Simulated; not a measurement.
# Si_i (6-fold void) (+3) in a 108-atom cell of SiC (P6_3mc), part 2 of 2

How does the lattice of SiC (P6_3mc) respond to Si_i (6-fold void) at charge +3, and which states lie at the filling edge? The model is a cell of 108 host atoms with 1 Si put in.

Plane-wave PAW DFT, r2SCAN; relaxation and single points of a defect supercell at fixed charge in a uniform background.

So far: Starting point; Geometry, r2SCAN.

## 2. Geometry, r2SCAN (continued)

Level of this step: plane-wave PAW DFT, r2SCAN; relaxation of all atoms of a defect supercell at fixed charge in a uniform background; PAW set soft_1.

Step by step:

```
step  energy less that of the first step (eV)  largest force component (eV/Å)
   1                                   0.0000                         10.1218
   2                                  -7.4041                          2.7471
   3                                  -9.1372                          0.8882
   4                                  -9.3377                          0.1254
   5                                  -9.3385                          0.1013
   6                                  -9.2677                          0.2203
   7                                  -9.3421                          0.0116
```

Relaxation step 6 was tried and not accepted.

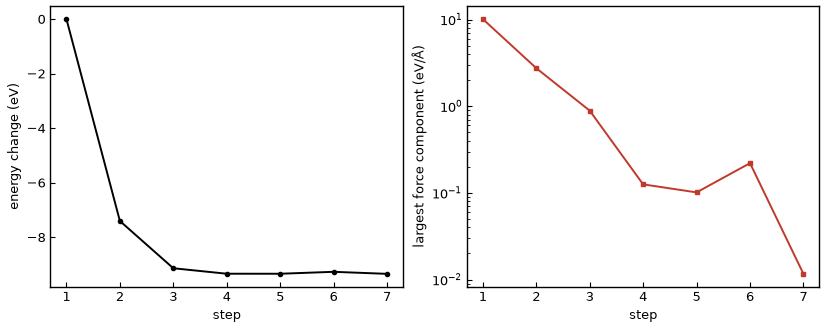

Energy and largest force along the relaxation.

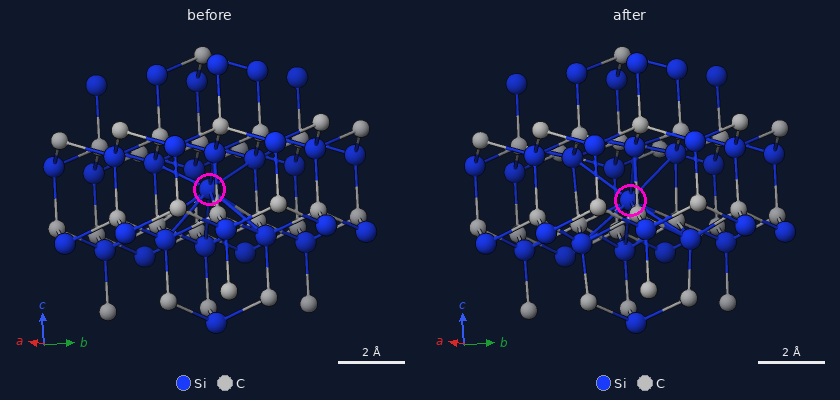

Before and after: the atoms that start within 5 Å of the centre. Si109, which moves most, is ringed if it is among them.

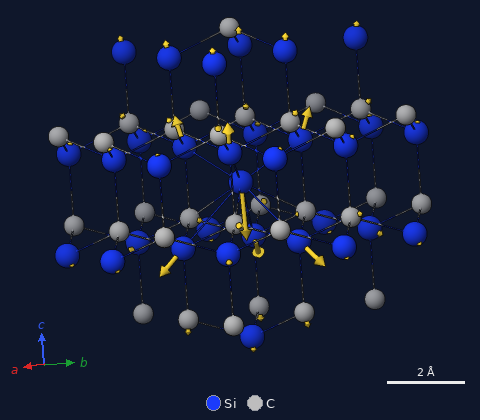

Displacements in the relaxation from the typed sites near the centre, exaggerated, the mean shift taken out; the longest in the cell stands for 0.36 Å.

The atoms that moved most (Å, from the sites as typed, ahead of the random displacement, the mean shift of all atoms taken out):

| atom | dx | dy | dz | length |
| --- | --- | --- | --- | --- |
| Si109 | -0.009 | 0.005 | -0.358 | 0.358 |
| Si74 | -0.149 | -0.083 | -0.144 | 0.223 |
| Si14 | -0.003 | 0.170 | -0.144 | 0.223 |
| Si2 | 0.131 | -0.076 | -0.142 | 0.208 |
| Si17 | -0.057 | 0.033 | 0.168 | 0.180 |
| Si53 | 0.046 | 0.036 | 0.165 | 0.175 |
| Si5 | -0.007 | -0.057 | 0.165 | 0.175 |
| Si15 | 0.001 | 0.009 | 0.064 | 0.065 |

The largest force component ends at 0.0116 eV/Å, within the tolerance of 0.02 eV/Å. The energy fell by 9.34 eV, counted from the randomly displaced start.

Neighbours of Si109 at the end:

| atom | distance (Å) |
| --- | --- |
| C20 | 1.839 |
| C56 | 1.843 |
| C8 | 1.844 |
| Si17 | 2.351 |
| Si5 | 2.355 |
| Si53 | 2.355 |
| Si2 | 2.367 |
| Si14 | 2.370 |
| Si74 | 2.370 |

## 3. Single point

Defect states can disperse in a cell of this size, so the energy is taken again at a 2×2×2 shifted mesh, on the relaxed structure. This run also reports how far each state near the gap is spread, and the spin density at the nuclei.

The sampling is now a 2×2×2 shifted mesh.

Contents of qp3_M1.point/input.yaml:

```yaml
crystal:
  checkpoint: "../qp3_M1.relax.run"
  host: checkpoint
total_charge: 3
basis:
  ecutwfc: 500
  xc_grid: 2
hamiltonian:
  xc: r2scan
  pseudopotentials: { kind: paw, paw: { folder: soft_1 } }
kpoints:
  mp_grid: { grid: [2, 2, 2], shift: [0.5, 0.5, 0.5] }
magnetization:
  spin_polarized: true
  initial_magnetization: 1
  spin_locking: { lock_magnetization: hard }
scf:
  occupations: { method: fermi_dirac, width: 0.01 }
  max_iter: 80
output:
  forces: true
  eigenvalues: true
  charged_corrections:
    epsilon: [7.09, 7.09, 7.35]
    static_epsilon: [10.43, 10.43, 10.95]
    defect_position: [0.111111, 0.222222, 0.437048]
  eigenstates: { localisation: true }
  populations: true
  efg: {}
  band_densities: [{ bands: [v1, v1] }, { bands: [c1, c1] }]
  write_density: true
  write_potential: true
  volumetric_format: npy
checkpoint:
  read: "../qp3_M1.relax.run"
  write: "../qp3_M1.point.run"
  compress: false
  write_wavefunctions: false
  write_every: 100000
```

Launch:

```bash
dft run input.yaml --threads 4 --pin off --max-ram 15073MiB --backend cpu --events-out ev --progress --plain --runs-dir out
```

Numbers of over 12 decimals in the logs are rounded to 6 here.

Log:

```text
[...]
crystal.checkpoint: the structure is that of <dir>, a `relax` run, at its step 7: its result, under r2scan at a charge of 3 e; 109 atoms read, 0 with a starting moment; crystal.structure_sha256 for this input is
[...]
Crystal: 109 atoms, lattice volume = 1116.095 Å³
Basis set: ecut = 500 eV, 28399 PW (Γ), exchange–correlation on 144×144×240 points (8 copies of the dense FFT grid, shifted against one another)
Bands: 326, of which v1, the nominal top of the filled ones, is band 217 counted from 1 (216 counted from 0)
Symmetry: 1 space group operations
[...]
k-points: 4 of 8 (time reversal used)
[...]
Stability of the state it starts from, as read at its close in the collinear treatment: not read, because the mixer in use, unlike msr1, does not test its closes by its own steps (another_mixer); its run was given moments
Starting moments: Σ|m| = 1 μB on 109 of 109 sites; this step starts from the density that it was given
[...]
SCF iter  10: F=-48795.742684 eV  HF=-48795.742684 eV  |F-HF|=2.95e-9  |Δ(HF+E_count)|=   1.14e-9  Δρ=6.72e-7 (↑6.63e-7 ↓6.72e-7)  dr2=1.33e-8  dr2_τ=7.06e-11  dr2_m=2.84e-10  M=1.000 μB ∫|m|=1.150 μB  ethr=1.24e-11  ⟨swp⟩=7.5  Hψ=12686  notcnv=0
SCF 1 converged in 10 iterations: F = -48795.742684 eV  dr2 = 1.33e-8
[...]
this state was not tested for a lower state beside it, because the mixer in use, unlike msr1, does not test its closes by its own steps (another_mixer; see scf.mixing.algorithm and scf.lower_state_search)
SCF converged after 10 iterations
Magnetization: 1.0000 μB (217.0000 up, 216.0000 down)
Absolute magnetization: 1.1523 μB (∫|ρ↑−ρ↓|, with the PAW one-centre terms)
[...]
Per-site moments (μB) at R_I (Å): [(6.831378514910747e-5, 0.773849), (0.00018051, 0.745616), (0.00255904, 0.772206), [... 106 left out ...]
Free energy (F): -48795.742684 eV
[...]
Internal energy: -48795.742684 eV  (E = F + TS)
E sigma→0 (E₀):  -48795.742684 eV
Fermi energy:    10.621878 (↑ 11.050479, ↓ 10.367949) eV
[...]
--- Forces (eV/Å), atoms counted from 1 ---
  atom   1  Si     0.04310442    -0.02200324     0.02832747
  atom   2  Si     0.03500296    -0.01829994    -0.01443319
  [... 2 atoms left out ...]
  atom   5  Si     0.06772309     0.01465946     0.02741814
  [... 2 atoms left out ...]
  atom   8  C      0.01495046     0.16471465     0.05880617
  [... 2 atoms left out ...]
  atom  11  C     -0.05198624     0.02263328    -0.02025186
  [... 5 atoms left out ...]
  atom  17  Si     0.05783636    -0.03856754     0.01045057
  [... 2 atoms left out ...]
  atom  20  C      0.13975284    -0.08173538    -0.01416954
  [... 2 atoms left out ...]
  atom  23  C     -0.02341313    -0.01943784    -0.05431279
  [... 29 atoms left out ...]
  atom  53  Si     0.02352686    -0.07094348     0.01878124
  [... 2 atoms left out ...]
  atom  56  C     -0.12726255    -0.08668319     0.06600688
  [... 26 atoms left out ...]
  atom  83  C     -0.00154485     0.03156935    -0.05200907
  [... 25 atoms left out ...]
  atom 109  Si     0.01532957    -0.01505116    -0.04075478
  max |Σ_I F_I| component: 1.46e-2 eV/Å
--- PAW observables at the nuclei: V_zz in 10²¹ V/m², potentials from the cell's mean, atoms counted from 1 ---
  [... 8 lines on atoms farther from the defect left out ...]
  atom   5  Si V_zz =    +5.908521   η = 0.5861   by run symmetry: allowed
            electrostatic potential = -1360.923502 V   contact ρ = 12851.378407 e/Å³   contact ρ_s (e/Å³): all electrons +0.332508, valence +0.341858
  [... 4 lines on atoms farther from the defect left out ...]
  atom   8  C  V_zz =    -0.146323   η = 0.9473   by run symmetry: allowed
[...]
atom  11  C  V_zz =    -0.529633   η = 0.1837   by run symmetry: allowed
[...]
atom  17  Si V_zz =    +5.932412   η = 0.5927   by run symmetry: allowed
[...]
atom  20  C  V_zz =    -0.143588   η = 0.7037   by run symmetry: allowed
[...]
atom  23  C  V_zz =    -0.509936   η = 0.0646   by run symmetry: allowed
[...]
atom  53  Si V_zz =    +5.930624   η = 0.5816   by run symmetry: allowed
[...]
atom  56  C  V_zz =    -0.145480   η = 0.8897   by run symmetry: allowed
[...]
atom  83  C  V_zz =    -0.510193   η = 0.0705   by run symmetry: allowed
[...]
atom 109  Si V_zz =    -1.580342   η = 0.0533   by run symmetry: allowed
[...]
F Makov-Payne    = n/a  (the rows are of the electrons' constant alone; dft place-levels tells what screens the charge)
[...]
--- Band table (eV; the first three rows and the last of 8) ---
[...]
[... further k-points left out ...]
--- Löwdin populations: 109 sites ---
  site symbol       q [e]    m [muB]
     0     Si      2.9102     0.0004
     1     Si      2.8958    -0.0006
  [... 2 atoms left out ...]
     4     Si      2.9415     0.0084
  [... 2 atoms left out ...]
     7      C      4.9124     0.0367
  [... 2 atoms left out ...]
    10      C      4.9339     0.0423
  [... 5 atoms left out ...]
    16     Si      2.9400     0.0076
  [... 2 atoms left out ...]
    19      C      4.9114     0.0377
  [... 2 atoms left out ...]
    22      C      4.9345     0.0427
  [... 29 atoms left out ...]
    52     Si      2.9413     0.0084
  [... 2 atoms left out ...]
    55      C      4.9124     0.0368
  [... 26 atoms left out ...]
    82      C      4.9344     0.0429
  [... 25 atoms left out ...]
   108     Si      3.0126     0.4094
  spilling = 0.010596 (of n_electrons = 433.000000)
--- Band densities, each state counted as filled ---
  window                                       electrons  max residual (eV)  cut levels
  bands: [v1, v1]                    1.000000 + 1.000000             2.3e-4           0
  bands: [c1, c1]                    1.000000 + 1.000000             2.1e-4           0
```

Run time: 8.1 min. Hardware: 4 threads of Arm Neoverse V2, shared host; peak memory 9.2 GiB; 30 min of CPU time.

Reading the cycles: dr2 is the Hartree energy of the density residual (eV), the measure of convergence; HF is the Harris–Foulkes estimate of the energy, which meets the free energy F at convergence.

Under r2SCAN at a 2×2×2 shifted mesh the largest force component on this structure is 0.16 eV/Å, so it isn't at rest in these settings.

States next to the filling edge at the first k-point, on the run's own zero (eigenstates.tsv). The participation number counts the atoms that a state is spread over, of 109; bands count from 0.

| spin | band | energy (eV) | occupation | participation | largest share on | share |
| --- | --- | --- | --- | --- | --- | --- |
| down | 210 | 8.975 | 1.00 | 49.9 | C91 | 0.04 |
| down | 211 | 8.981 | 1.00 | 49.1 | C79 | 0.04 |
| down | 212 | 9.140 | 1.00 | 64.2 | C19 | 0.04 |
| down | 213 | 9.162 | 1.00 | 64.1 | C43 | 0.03 |
| down | 214 | 9.291 | 1.00 | 69.8 | C79 | 0.03 |
| down | 215 | 9.426 | 1.00 | 48.6 | C43 | 0.04 |
| down | 216 | 11.158 | 0.00 | 13.9 | Si109 | 0.23 |
| down | 217 | 12.165 | 0.00 | 61.2 | Si2 | 0.04 |
| down | 218 | 12.295 | 0.00 | 58.0 | Si74 | 0.04 |
| down | 219 | 12.496 | 0.00 | 62.1 | Si5 | 0.04 |
| down | 220 | 12.685 | 0.00 | 80.0 | Si17 | 0.03 |
| up | 211 | 8.976 | 1.00 | 48.8 | C79 | 0.04 |
| up | 212 | 9.131 | 1.00 | 64.1 | C19 | 0.04 |
| up | 213 | 9.155 | 1.00 | 64.1 | C43 | 0.04 |
| up | 214 | 9.283 | 1.00 | 69.9 | C79 | 0.03 |
| up | 215 | 9.423 | 1.00 | 47.8 | C43 | 0.04 |
| up | 216 | 10.220 | 1.00 | 12.7 | Si109 | 0.24 |
| up | 217 | 12.141 | 0.00 | 60.2 | Si2 | 0.04 |
| up | 218 | 12.265 | 0.00 | 58.8 | Si74 | 0.04 |
| up | 219 | 12.470 | 0.00 | 61.3 | Si5 | 0.04 |
| up | 220 | 12.660 | 0.00 | 77.8 | Si17 | 0.04 |
| up | 221 | 12.922 | 0.00 | 83.9 | Si14 | 0.03 |

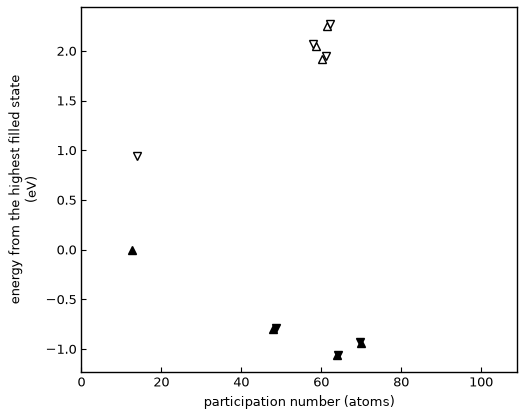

States next to the filling edge at the first k-point: energy against spread. Filled marks are occupied, open marks empty; triangles up and down are the spins.

Under r2SCAN at the first k-point of a 2×2×2 shifted mesh, the highest filled state is spin up, spread over 13 of 109 atoms, and the lowest empty one, 0.94 eV above it, is spin down, spread over 14 of 109 atoms.

Löwdin populations of the atoms near the centre, and their excess over far atoms of the same element, which can also hold differences between inequivalent host sites (the log counts sites from 0):

```csv
atom,distance from the centre (Å),electrons,excess
Si109,0.36,3.013,0.094
C8,1.98,4.912,-0.054
C56,1.98,4.912,-0.054
C20,2.00,4.911,-0.055
Si5,2.14,2.941,0.023
Si53,2.14,2.941,0.022
Si17,2.16,2.940,0.021
C11,2.41,4.934,-0.032
```

The largest moments in the atoms' spheres: Si109 0.12, C83 0.03, C23 0.03, C11 0.03, C20 0.02, C56 0.02 μB.

Contact couplings A = (2/3) μ0 ge μB gN μN ρs / (2S h), for each element's most abundant magnetic isotope:

```
 atom  isotope  distance from the centre (Å)  contact spin density (e/Å³)  A (MHz)
Si109     29Si                          0.36                         8.17  -1076.1
 Si53     29Si                          2.14                        0.333    -43.8
  Si5     29Si                          2.14                        0.333    -43.8
 Si17     29Si                          2.16                        0.295    -38.9
 C107      13C                          3.93                        0.168     28.0
  C59      13C                          3.93                        0.167     27.9
  C95      13C                          3.94                        0.164     27.3
  C83      13C                          2.43                        0.153     25.4
  C11      13C                          2.41                        0.152     25.4
  C23      13C                          2.43                        0.152     25.3
```

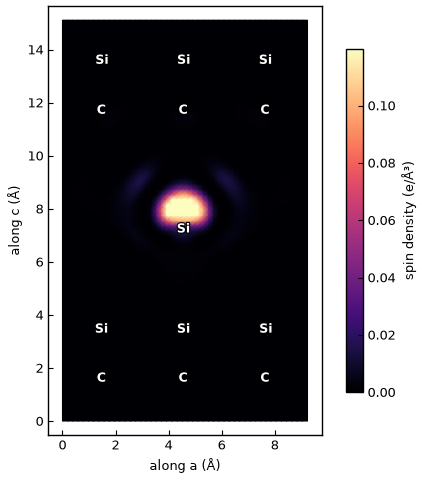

Spin density in the ac plane at fractional y = 0.222, through the centre, with atoms of Si and C within 0.45 Å of it.

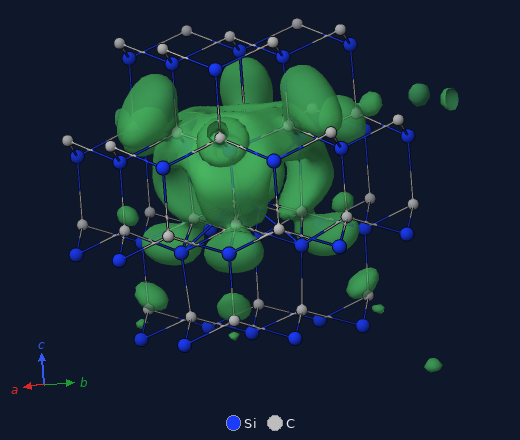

Surface of spin density = 0.0048 e/Å³, which holds about 70 % of the integral of its size. Atoms within 5.5 Å of the centre are drawn.

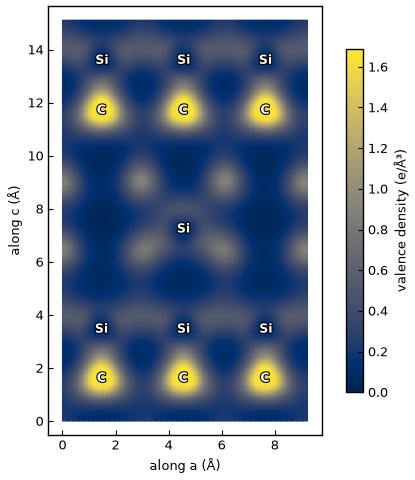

Valence density in the ac plane at fractional y = 0.222, through the centre, with atoms of Si and C within 0.45 Å of it. It is the smooth field of the valence electrons, not physical close to the nuclei.

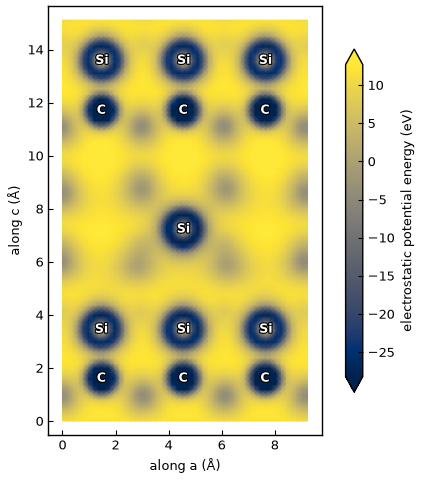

Electrostatic potential energy in the ac plane at fractional y = 0.222, through the centre, with atoms of Si and C within 0.45 Å of it. With pseudopotentials it is smooth inside the atoms' cores, unlike the true potential.

From the caveats of place-levels on the r2SCAN run of this state at a 2×2×2 shifted mesh, each cut to its opening words:

- charge +3 (1 μB): it parts from the run at its places by a charge that spreads by about 2.4 Å along one vector (1.4 Å or more is wide), by its potential at epsilon [7.09, 7.09, [...]
- charge +3 (1 μB): its sublattices stand up to 0.0495 Å off the host's, which by the two runs' forces adds about +0.01 eV to its energy against the host's, and moves the band [...]
- charge +3 (1 μB): flagged: stability check not made

## 4. Outcome

```
charge                                                                 : +3
total moment                                                           : 1.00 μB, locked in the input
energy gained in the first finished relaxation of this state as set up : 9.34 eV, from the start as set up
largest displacement from the places given at the start                : 0.36 Å
neighbours of Si109                                                    : C 1.84, C 1.84, C 1.84, Si 2.35, Si 2.35, Si 2.36, Si 2.37, Si 2.37, Si 2.37 Å
correction by place-levels, image charge and alignment (r2SCAN)        : 1.93 eV
highest filled state at the first k-point                              : spin up, spread over 13 of 109 atoms
lowest empty state at the first k-point                                : 0.94 eV above it, spin down, spread over 14 of 109 atoms
```

**Reading.** At charge +3 the cell relaxes by 9.34 eV from its start (a figure that depends in part on that start) in its first finished relaxation; after the last one (r2SCAN) atoms stand up to 0.36 Å from the places given at the start; at the first k-point the highest filled state is spread over 13 of 109 atoms and the lowest empty one lies 0.94 eV above it. place-levels (r2SCAN) holds charge +3 at 1 μB, and puts (+4/+3) at -0.19 eV (with band filling) and (+3/+2) at 0.46 eV above the valence top, with a gap of 2.37 eV. The energy fell by 9.342 eV from the randomly displaced start; against the sites as typed, Si109 ends farthest off, by 0.36 Å, once the mean shift is taken out. Against a neutral run at the same places, place-levels reads the difference in charge as wide (2.36 Å where it is widest against the cell, wide from 1.39 Å); the carrier so read can be that of either run. Limits: r2SCAN makes the gap too small and tends to spread out bound carriers; force components of up to 0.16 eV/Å remain in a run at the final settings.

[Logs are printed without paths, hosts, clocks, repeated set-up lines and the standing remarks that a program may print on its own settings, such as how far it seeks lower states.]

[Hosts, paths, dates, database ids (printed as entryN), source tags and the programs' standing remarks are cut or masked in the printed files.]

[A defect's name tells the site on which it was built; relaxed atoms can leave that site.]

[For some hosts the program warned that the k-mesh of the response run may be too coarse for force constants and the static dielectric constant; such warnings are not shown here.]
